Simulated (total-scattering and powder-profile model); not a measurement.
# When intensities mislead: texture in Sb₂Se₃

Antimonselite (Sb₂Se₃) (space group Pnma, No. 62), with a = 11.770 Å, b = 3.962 Å and c = 11.620 Å. The lines were simulated for X-rays of 0.3542 Å, once for crystallites that point in all directions alike and once for a sample with a preferred orientation. Lines that stand closer than their width are drawn as one, and each pattern is scaled to its own strongest.

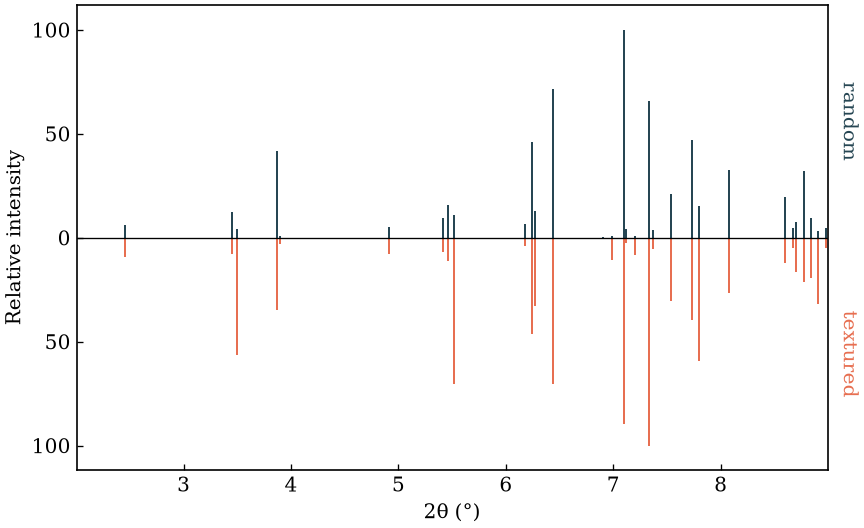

(103) at 5.5° changes most, from 11 % to 70 % of the strongest peak. The texture follows the March–Dollase function with parameter 0.5, under 1: crystallites lie mostly with (001) planes parallel to the sample's surface, as plates do, and reflections of planes near to them gain.
